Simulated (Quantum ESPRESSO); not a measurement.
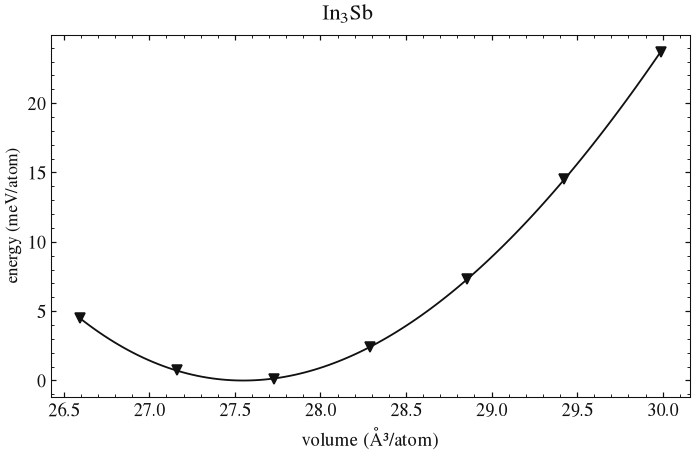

Plotted: energy against volume for In₃Sb, space group Pm-3m (No. 221).

Cell as given: a = 4.837 Å, b = 4.837 Å, c = 4.837 Å, α = 90.00°, β = 90.00°, γ = 90.00°; 4 atoms.

Calculation (Quantum ESPRESSO 7.5): plane-wave DFT, no spin polarisation; energies at scaled volumes of the given cell, shape and fractions fixed, counted from the fit's minimum, third-order Birch-Murnaghan fit. Level: r2SCAN.

- k mesh: 3×3×3
- occupations: Fermi–Dirac
- smearing width: 0.05 eV
- potentials: SG15 PBE 1.2
- wave cutoff: 952.4 eV
- density cutoff: 3810 eV

This calculation gives: equilibrium volume 27.55 Å³/atom and bulk modulus 40.9 GPa.

Now Sb is replaced by La on all its sites, which gives LaIn₃ in the same structure. How do these quantities change?

The equilibrium volume falls from 27.55 to 26.55 Å³/atom (−3.6 %) and the bulk modulus rises from 40.9 to 57.8 GPa (+41 %).

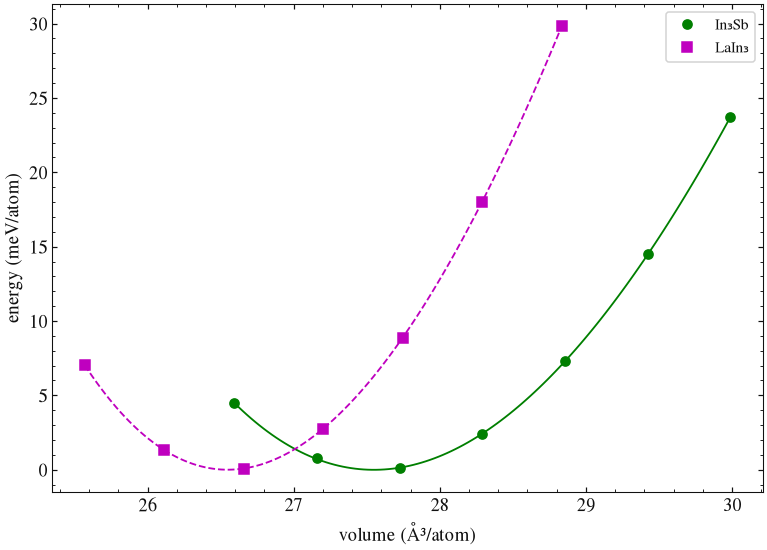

The two results together.

For both, limits of the calculation: coarse k mesh; potentials made for another functional.

V0 and the bulk modulus come from third-order Birch–Murnaghan fits.

Time and hardware: of two timed runs behind this (r2SCAN equation of state; inputs of 4 atoms), the shorter took 8.5 min of wall time and the longer 8.7 min, on 2 to 4 MPI ranks of Arm Neoverse V2 or Intel Xeon 6975P-C (Granite Rapids). Launch command of the longer: `OMP_NUM_THREADS=1 mpirun -n 2 pw.x -nk 2 -in pw.in > pw.out`. The hosts were shared with other jobs, which can slow a run.
